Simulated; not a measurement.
# Bands by layer and vacuum level of bilayer AlCl3, part 2 of 3

How far below the vacuum do the levels of bilayer AlCl3 lie, and where along the normal do they sit?

DFT, PBEsol, plane-wave PAW, default files, scalar-relativistic.

So far, gap on the k-mesh (eV): step 2 (relaxing the atoms) 5.53.

## Step 3: Bands by layer

The main run: bands along the zone's path, each state's share in the top and middle regions, the DOS and the planar potential.

input.yaml reads:

```yaml
crystal:
  lattice:
    - [5.8687929825, -0.0017947792, 0.0]
    - [-2.9319307909, 5.0839469047, 0.0]
    - [0.0, 0.0, 23.481368581]
  atoms:
    - { symbol: Cl, position: [0.4930597653, 0.4930597652, 0.6786483724] }
    - { symbol: Cl, position: [0.204566445, 0.8491358075, 0.6786058673] }
    - { symbol: Cl, position: [0.8491358077, 0.2045664449, 0.6786058673] }
    - { symbol: Al, position: [0.5155769853, 0.1824275693, 0.6220124435] }
    - { symbol: Al, position: [0.1824275694, 0.5155769852, 0.6220124435] }
    - { symbol: Cl, position: [0.8491566609, 0.4944678455, 0.5657658187] }
    - { symbol: Cl, position: [0.4944678457, 0.8491566608, 0.5657658187] }
    - { symbol: Cl, position: [0.2048010425, 0.2048010424, 0.5652856959] }
    - { symbol: Cl, position: [0.8185345605, 0.8185345603, 0.4347143041] }
    - { symbol: Cl, position: [0.5288677573, 0.1741789419, 0.4342341813] }
    - { symbol: Cl, position: [0.1741789421, 0.5288677572, 0.4342341813] }
    - { symbol: Al, position: [0.8409080336, 0.5077586176, 0.3779875565] }
    - { symbol: Al, position: [0.5077586177, 0.8409080334, 0.3779875565] }
    - { symbol: Cl, position: [0.1741997953, 0.8187691578, 0.3213941327] }
    - { symbol: Cl, position: [0.818769158, 0.1741997952, 0.3213941327] }
    - { symbol: Cl, position: [0.5302758377, 0.5302758376, 0.3213516276] }
kpoints:
  mp_grid: { grid: [6, 6, 1] }
scf:
  occupations: { method: fermi_dirac, width: 0.02 }
  n_extra_bands: 19
hamiltonian:
  xc: pbesol
  pseudopotentials: { kind: paw }
output:
  forces: true
  write_potential: true
  volumetric_format: []
  efg: { contact_densities: true }
  dos:
    projected: true
    de: 0.05
    e_range: [-30, 12]
    method: { smearing: { sigma: 0.12, scheme: gaussian } }
  eigenstates:
    kpoints:
      - [0.33333333, 0.33333333, 0.0]
      - [0.3125, 0.3125, 0.0]
      - [0.29166667, 0.29166667, 0.0]
      - [0.27083333, 0.27083333, 0.0]
      - [0.25, 0.25, 0.0]
      - [0.22916667, 0.22916667, 0.0]
      # [... 30 more points ...]
      - [0.375, 0.25, 0.0]
      - [0.35416667, 0.29166667, 0.0]
    e_range: [-8.0, 6.0]
    unfold:
      supercell_matrix: [[1, 0, 0], [0, 1, 0], [0, 0, 1]]
      layers:
        axis: 3
        edges: [0.151003, 0.40611, 0.41524, 0.58476, 0.593889, 0.848995]
```

The run is started by

```bash
> dft run input.yaml --threads 4 --pin off --max-ram 12288MiB --backend cpu --events-out ev --progress --plain --runs-dir out
```

Numbers of over 12 decimals in the logs are rounded to 6 here.

What it wrote:

```text
[...]
Crystal: 16 atoms, lattice volume = 700.481 Å³
Basis set: ecut = 420 eV, 13615 PW (Γ), exchange–correlation on 80×80×320 points (8 copies of the dense FFT grid, shifted against one another)
Bands: 67, of which v1, the nominal top of the filled ones, is band 48 counted from 1 (47 counted from 0)
Symmetry: 4 space group operations
[...]
k-points: 13 of 36
[...]
SCF iter   1: F=—  HF=-14852.461778 eV  |F-HF|=—  |Δ(HF+E_count)|=         —  Δρ=3.00e-3  dr2=8.96e-2  ethr=1.77e-3  ⟨swp⟩=12.0  Hψ=5843  notcnv=0  defer=44
[...]
SCF iter   7: F=-14852.438154 eV  HF=-14852.438153 eV  |F-HF|=2.61e-8  |Δ(HF+E_count)|=   8.42e-7  Δρ=1.52e-6  dr2=1.68e-8  ethr=1.04e-10  ⟨swp⟩=27.2  Hψ=9196  notcnv=0
SCF 1 converged in 7 iterations: F = -14852.438154 eV  dr2 = 1.68e-8
[...]
NSCF: frozen V_eff on 38 k-points
SCF converged after 7 iterations
Free energy (F): -14852.438154 eV
[...]
Internal energy: -14852.438154 eV  (E = F + TS)
E sigma→0 (E₀):  -14852.438154 eV
Fermi energy:    -0.143835 eV
[...]
--- Forces (eV/Å), atoms counted from 1 ---
  atom   1  Cl    -0.00056648    -0.00098028     0.04280304
  atom   2  Cl     0.00298425     0.00029158     0.03916591
  atom   3  Cl    -0.00123745     0.00273120     0.03916591
  atom   4  Al     0.00000382    -0.00410949     0.04254584
  atom   5  Al    -0.00356245    -0.00204861     0.04254584
  atom   6  Cl     0.00176537    -0.00054793     0.00946597
  atom   7  Cl    -0.00135621     0.00125596     0.00946597
  atom   8  Cl     0.00210149     0.00363657     0.01409545
  atom   9  Cl    -0.00210149    -0.00363657    -0.01409545
  atom  10  Cl     0.00135621    -0.00125596    -0.00946597
  atom  11  Cl    -0.00176537     0.00054793    -0.00946597
  atom  12  Al     0.00356245     0.00204861    -0.04254584
  atom  13  Al    -0.00000382     0.00410949    -0.04254584
  atom  14  Cl     0.00123745    -0.00273120    -0.03916591
  atom  15  Cl    -0.00298425    -0.00029158    -0.03916591
  atom  16  Cl     0.00056648     0.00098028    -0.04280304
  max |Σ_I F_I| component: 1.39e-17 eV/Å
--- PAW observables at the nuclei: V_zz in 10²¹ V/m², potentials from the cell's mean, atoms counted from 1 ---
  atom   1  Cl V_zz =   -11.991016   η = 0.5348   by run symmetry: allowed
            electrostatic potential = -1767.963959 V   contact ρ = 24018.111895 e/Å³
  atom   2  Cl V_zz =   -11.940705   η = 0.5457   by run symmetry: allowed
            electrostatic potential = -1767.971351 V   contact ρ = 24018.113885 e/Å³
  atom   3  Cl V_zz =   -11.940705   η = 0.5457   by run symmetry: allowed
            electrostatic potential = -1767.971351 V   contact ρ = 24018.113885 e/Å³
  atom   4  Al V_zz =    +0.027968   η = 0.7501   by run symmetry: allowed
            electrostatic potential = -1218.043571 V   contact ρ = 10038.205938 e/Å³
  atom   5  Al V_zz =    +0.027968   η = 0.7501   by run symmetry: allowed
            electrostatic potential = -1218.043571 V   contact ρ = 10038.205938 e/Å³
  atom   6  Cl V_zz =   -11.946926   η = 0.5582   by run symmetry: allowed
            electrostatic potential = -1767.949318 V   contact ρ = 24018.215549 e/Å³
  atom   7  Cl V_zz =   -11.946926   η = 0.5582   by run symmetry: allowed
            electrostatic potential = -1767.949318 V   contact ρ = 24018.215549 e/Å³
  atom   8  Cl V_zz =   -11.948818   η = 0.5432   by run symmetry: allowed
            electrostatic potential = -1767.948957 V   contact ρ = 24018.206855 e/Å³
  atom   9  Cl V_zz =   -11.948818   η = 0.5432   by run symmetry: allowed
            electrostatic potential = -1767.948957 V   contact ρ = 24018.206855 e/Å³
  atom  10  Cl V_zz =   -11.946926   η = 0.5582   by run symmetry: allowed
            electrostatic potential = -1767.949318 V   contact ρ = 24018.215549 e/Å³
  atom  11  Cl V_zz =   -11.946926   η = 0.5582   by run symmetry: allowed
            electrostatic potential = -1767.949318 V   contact ρ = 24018.215549 e/Å³
  atom  12  Al V_zz =    +0.027968   η = 0.7501   by run symmetry: allowed
            electrostatic potential = -1218.043571 V   contact ρ = 10038.205938 e/Å³
  atom  13  Al V_zz =    +0.027968   η = 0.7501   by run symmetry: allowed
            electrostatic potential = -1218.043571 V   contact ρ = 10038.205938 e/Å³
  atom  14  Cl V_zz =   -11.940705   η = 0.5457   by run symmetry: allowed
            electrostatic potential = -1767.971351 V   contact ρ = 24018.113885 e/Å³
  atom  15  Cl V_zz =   -11.940705   η = 0.5457   by run symmetry: allowed
            electrostatic potential = -1767.971351 V   contact ρ = 24018.113885 e/Å³
  atom  16  Cl V_zz =   -11.991016   η = 0.5348   by run symmetry: allowed
            electrostatic potential = -1767.963959 V   contact ρ = 24018.111895 e/Å³
--- Band table (eV; the first three rows and the last of 13) ---
  k-point 0: bands = [... 44 lower, -2.9253, -2.9224, -2.8934, -2.8870, 2.7425, 2.7553, 2.8136, 3.2361, ... 15 higher]
  k-point 1: bands = [... 44 lower, -3.0386, -2.9723, -2.9260, -2.9037, 2.7181, 2.8924, 3.0624, 3.3571, ... 15 higher]
  k-point 2: bands = [... 44 lower, -3.1100, -3.0718, -2.9970, -2.9250, 2.6449, 2.9132, 3.3123, 3.3986, ... 15 higher]
  k-point 12: bands = [... 44 lower, -3.1896, -3.1302, -2.9632, -2.7809, 2.5555, 2.7448, 3.3687, 3.4142, ... 15 higher]
```

The job ended after 29 s (4 threads of Intel Xeon 6975P-C (Granite Rapids), shared host; peak memory 2.1 GiB; 1.9 min of CPU time).

Reading the cycles: dr2 is the Hartree energy of the density residual (eV), the measure of convergence; HF is the Harris–Foulkes estimate of the energy, which meets the free energy F at convergence.

This step gave:

```yaml
free_energy: -14852.4382 eV
fermi_energy: -0.1438 eV
gap_on_the_k_mesh: 5.284 eV
zero_of_energy: valence-band maximum
share_of_occupied_states_in_no_projected_shell: 0.0081 of the occupied states in the window
ionisation_potential_upper_face: 7.744 eV
upper_vacuum_level_less_the_lowest_empty_level_kohn_sham_affinity: 2.460 eV
ionisation_potential_lower_face: 7.744 eV
```

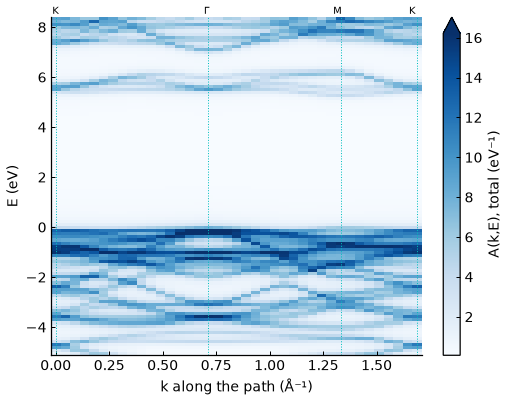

A(k,E), total over k along the path and E. Zero: valence-band maximum.

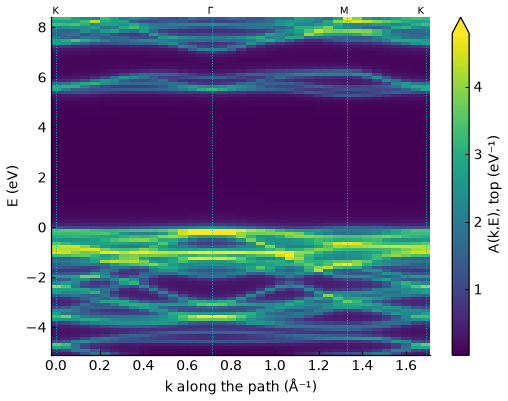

A(k,E), top over k along the path and E. Zero: valence-band maximum.

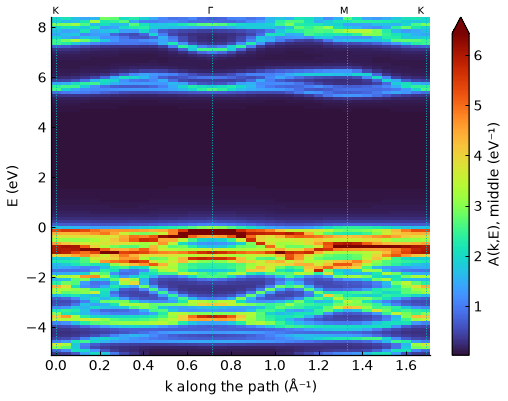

A(k,E), middle over k along the path and E. Zero: valence-band maximum.

Peaks of A(k,E) at the labelled points: for each region the eleven nearest the zero at most, each over 6 % of that point's highest, and the highest may be left out; weight and spread sum the levels within three half widths or 0.3 eV, so near peaks share levels. Peaks of the spectral function, the first 40 of 99 rows:

```tsv
point	weight on	E (eV)	A (1/eV)	weight near the peak	rms spread of levels (eV)
K	total	-3.64	12.57	5	0.093
K	total	-2.6	8.999	6	0.134
K	total	-2.34	13.64	5	0.105
K	total	-1.98	9.006	2	0.017
K	total	-1.56	5.778	2	0.104
K	total	-1.36	6.441	4	0.202
K	total	-1.02	16.35	8	0.124
K	total	-0.86	15.56	10	0.162
K	total	-0.78	15.41	9	0.149
K	total	-0.42	10.57	8	0.194
K	total	-0.2	14.46	6	0.118
K	top	-3.64	3.575	1.457	0.094
K	top	-2.6	2.673	1.818	0.134
K	top	-2.34	4.224	1.52	0.105
K	top	-1.98	2.609	0.575	0.017
K	top	-1.56	1.766	0.607	0.104
K	top	-1.36	1.899	1.208	0.203
K	top	-1.02	4.657	2.254	0.125
K	top	-0.86	4.323	2.84	0.164
K	top	-0.78	4.279	2.526	0.15
K	top	-0.42	3.076	2.273	0.192
K	top	-0.2	4.027	1.687	0.118
K	middle	-3.64	4.716	1.814	0.092
K	middle	-2.6	3.197	2.07	0.133
K	middle	-2.34	4.536	1.715	0.106
K	middle	-1.98	3.283	0.736	0.017
K	middle	-1.56	1.974	0.692	0.104
K	middle	-1.36	2.316	1.388	0.201
K	middle	-1.02	6.169	3.067	0.123
K	middle	-0.86	6.064	3.781	0.157
K	middle	-0.78	6.045	3.468	0.146
K	middle	-0.42	3.841	3.035	0.195
K	middle	-0.18	5.749	2.321	0.117
Γ	total	-4.56	4.391	1	0
Γ	total	-4.18	4.766	1	0
Γ	total	-3.58	16.48	6	0.068
Γ	total	-3.04	12.29	4	0.05
Γ	total	-1.92	6.948	3	0.141
Γ	total	-1.66	6.491	3	0.164
Γ	total	-1.5	7.351	6	0.163
```

The DOS has structure finer than the step of the table below, so its rows give means over 2 eV, whole bins alone (the curve runs from -16.6 to 8.56 eV). Peaks (eV: height): total -13.5: 28.4, -13.1: 29.2, -0.9: 28.9, -0.2: 26.6; Cl 3p -3.5: 10.9, -3.1: 12.9, -0.9: 28.3, -0.2: 26.2; Al 3p -13.5: 4.81, 7.5: 5.81, 8.0: 6.72, 8.4: 5.05; Al 3s -14.5: 1.10, -5.2: 1.98, -4.4: 2.01, 5.6: 5.85; Cl 3s -13.5: 23.3, -13.1: 28.0.

Table of DOS by E, zero at the valence-band maximum; means over each step; values in states/eV/cell:

```tsv
E (eV)	total	Cl 3p	Al 3p	Al 3s	Cl 3s
-14	11.5	0.0998	1.28	0.420	9.66
-12	0.516	8.5e-4	0.0137	0.00129	0.499
-10	0	0	0	0	0
-8	0	0	0	0	0
-6	1.71	1.14	0.00262	0.484	0.0767
-4	8.71	6.69	1.03	0.447	0.443
-2	13.8	12.8	0.628	0.0439	0.139
0	11.8	11.5	0.0767	0.0173	0.0312
2	0	0	0	0	0
4	2.9e-4	8.2e-5	0	1.5e-4	0
6	4.01	1.11	0.0981	2.12	0.133
```

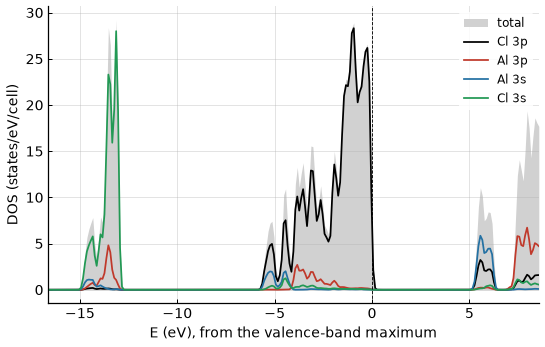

DOS, plotted against E.

Simulated valence spectra by photon energy, shown to 13 eV, since a deeper line would dwarf them at some energies; the 100 % can be that line's tail at the edge; this run's widths, added to any smearing of the DOS itself: Gaussian 0.35 eV, Lorentzian 0.2 eV. Table of intensity by binding energy, zero at the valence-band maximum; values in % of the maximum within 13 eV:

```tsv
binding energy (eV)	21.2 eV	100 eV	150 eV	1486.7 eV	8047.8 eV
0	45.2	44.8	44.9	23.3	3.69
2	44.4	44.8	44.9	24.2	4.82
4	27.2	29.6	29.4	18.4	6.25
6	1.76	2.01	2.00	1.53	0.707
8	0.304	0.431	0.423	0.421	0.285
10	0.152	0.429	0.411	0.646	0.579
12	-	1.84	1.73	3.62	3.58
```

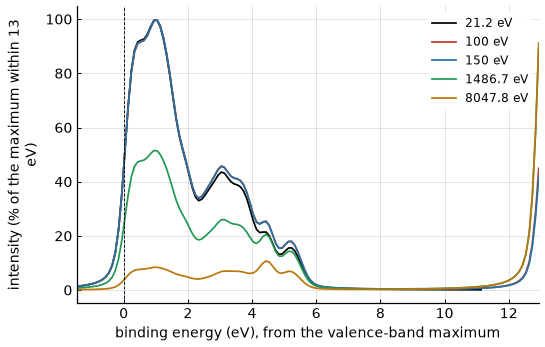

Intensity, plotted against binding energy.

Maxima picked by a test of local sharpness, so broad peaks and shoulders can be missing; peaks within 0.45 eV of a curve's cut are left out. Valence peaks, by row:

```tsv
photon energy (eV)	binding energy (eV)	height (% of the maximum within 13 eV)	main shell	its share (%)
21.2	5.213	15.72	Cl 3p	97.97
21.2	4.413	21.56	Cl 3p	98.82
21.2	3.063	43.65	Cl 3p	99.87
21.2	1.013	100	Cl 3p	99.98
100	13.31	82.78	Cl 3s	97.49
100	5.163	18.18	Cl 3p	82.83
100	4.413	25.57	Cl 3p	81.43
100	3.063	45.89	Cl 3p	93.77
100	1.013	100	Cl 3p	99.38
150	13.31	77.33	Cl 3s	97.66
150	5.163	18.08	Cl 3p	83.71
150	4.413	25.39	Cl 3p	82.48
150	3.063	45.71	Cl 3p	94.38
150	1.013	100	Cl 3p	99.43
1487	13.31	169.2	Cl 3s	99.52
1487	5.163	14.43	Cl 3p	54.48
1487	4.463	20.6	Cl 3p	52.35
1487	3.113	26.13	Cl 3p	84.61
1487	0.9629	51.63	Cl 3p	97.98
8048	13.31	169.4	Cl 3s	99.86
8048	5.163	6.965	Cl 3s	42.93
8048	4.463	10.77	Cl 3s	63.64
8048	1.013	8.43	Cl 3p	88.04
```

The planar mean, electrostatic potential oscillates, so the rows of the table below give means over windows of 1 Å about each position, cut where the curve ends. Its maxima inside the range that stand out by 2 % of the span (Å: eV): 8.8: 0.443, 11.7: 7.29, 14.7: 0.443. Its minima: 7.6: -5.33, 10.1: -5.37, 13.4: -5.37, 15.8: -5.33.

From the valence-band maximum. Table of planar mean, electrostatic potential by z; means over each step:

```tsv
z (Å)	planar mean, electrostatic potential (eV)
0	7.74
1	7.74
2	7.74
3	7.74
4	7.74
5	7.73
6	7.37
7	0.740
8	-3.02
9	0.0831
10	-3.97
11	3.47
12	6.64
13	-2.13
14	-1.62
15	-0.598
16	-3.57
17	5.74
18	7.68
19	7.74
20	7.74
21	7.74
22	7.74
23	7.74
```

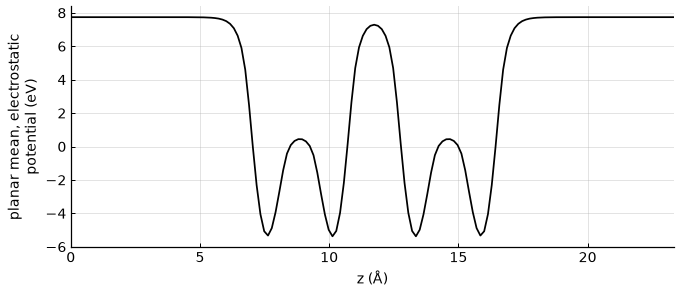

Planar mean, electrostatic potential against z.

The intensity has structure finer than the step of the table below, so its rows give means over 2 eV, whole bins alone (the curve runs from -16.6 to 1.46 eV). Peaks (eV: height): Cl K-beta -0.9: 100.0; Cl K-beta, E along x -0.6: 91.4; Cl K-beta, E along y -0.6: 91.5; Cl K-beta, E along z -1.0: 121; Cl L2,3 -13.2: 99.8.

Shapes are the site's partial DOS without matrix elements, which overweights lines from ligand s bands. Table of intensity by emission energy less the core level's binding energy, zero at the valence-band maximum; means over each step; 7 of 10 lines; values in % of the unpolarised maximum:

```tsv
emission energy less the core level's binding energy (eV)	Cl K-beta	Cl K-beta, E along x	Cl K-beta, E along y	Cl K-beta, E along z	Cl L2,3	Al K-beta	Al K-beta, E along x
-14	0.648	0.576	0.575	0.793	47.2	50.8	51.5
-12	0.420	0.410	0.410	0.439	5.87	7.35	6.43
-10	0.614	0.620	0.620	0.601	0.140	0.956	0.917
-8	1.25	1.29	1.29	1.17	0.0587	0.791	0.763
-6	7.73	8.98	8.99	5.22	0.432	2.11	1.95
-4	33.8	33.7	33.7	34.0	2.32	44.2	41.9
-2	64.0	62.6	62.5	66.8	0.775	30.9	33.2
0	54.8	53.5	53.5	57.3	0.182	4.99	5.09
```

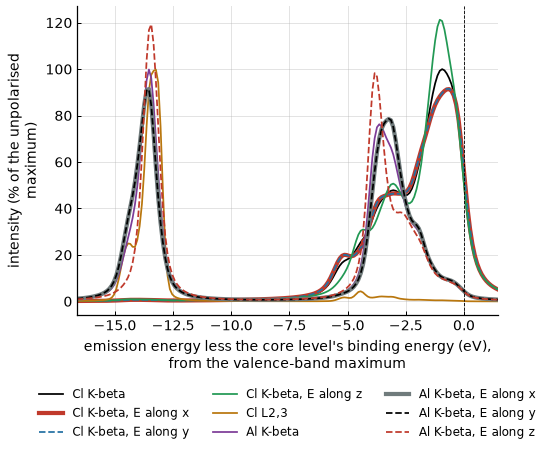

Intensity against emission energy less the core level's binding energy.

Sums over each group's atoms; left-over states aren't shared out by site. Site centres, by row:

```tsv
group	element	shell	occupied states	centre of occupied part (eV)	centre up to the window's top (eV)
layer 1	Cl	3s	5.426	-12.91	-11.73
layer 1	Cl	3p	16.15	-1.867	-1.37
layer 2	Al	3s	1.415	-7.575	0.5391
layer 2	Al	3p	3.036	-7.532	0.8445
layer 3	Cl	3s	5.426	-12.93	-11.76
layer 3	Cl	3p	16.14	-1.903	-1.414
other layers	Cl	3s	10.85	-12.92	-11.75
other layers	Cl	3p	32.29	-1.885	-1.392
other layers	Al	3s	1.415	-7.575	0.5391
other layers	Al	3p	3.036	-7.532	0.8445
```

Window up to 8.6 eV. Shell moments, by row:

```tsv
element	shell	occupied states an atom	centre of occupied part (eV)	rms width of occupied part (eV)	centre up to the window's top (eV)	rms width up to the window's top (eV)
Cl	3s	1.809	-12.92	2.475	-11.75	5.335
Cl	3p	5.381	-1.885	1.573	-1.392	2.535
Al	3s	0.7073	-7.575	4.484	0.5391	7.136
Al	3p	1.518	-7.532	5.321	0.8445	8.497
```

The spectra weight each projected shell by its atomic cross section (Dirac–Hartree–Slater) and angular factor, for linear light with the analyser at 0° from the polarisation. Broadening, on top of any smearing of the DOS itself: a Gaussian of 0.35 eV and a Lorentzian of 0.2 eV plus 0 times the binding energy (full widths), Fermi edge at 300 K. Each atom is damped by exp[−depth/(λ cos θ)], θ = 75° from the normal, λ from the universal curve. Curves are cut 10 eV under the photon energy, above any shell that the free atom's threshold puts out of reach, or at the lower edge of the window: 11.2 eV at 21.2 eV, 16.7 eV at 100 eV, 16.7 eV at 150 eV, 16.7 eV at 1486.7 eV and 16.7 eV at 8047.8 eV. Dipole terms alone, which is rough above 3 keV; no background, satellites or final-state effects.

How the area divides among the shells (%):

```tsv
shell	21.2 eV	100 eV	150 eV	1486.7 eV	8047.8 eV
Cl 3s	0.0	26.6	25.3	58.9	89.0
Cl 3p	99.8	71.3	72.7	38.7	8.5
Al 3s	0.2	0.9	0.9	2.1	2.4
```

Regions along c: top from 13.9 to 19.9 Å, middle from 9.8 to 13.7 Å.

The largest force component on a free atom is 0.043 eV/Å, a little over the usual target of 0.03 eV/Å.

[end of part 2 of 3]

[Logs are printed without paths, hosts, clocks, repeated set-up lines and the standing remarks that a program may print on its own settings, such as how far it seeks lower states.]

[Hosts, paths, dates, database ids (printed as entryN), source tags and the programs' standing remarks are cut or masked in the printed files.]

[Maps of the electrostatic potential energy from the program leave out the sawtooth potential of an applied field or a dipole correction, so their vacuum need not be flat; work functions include it.]
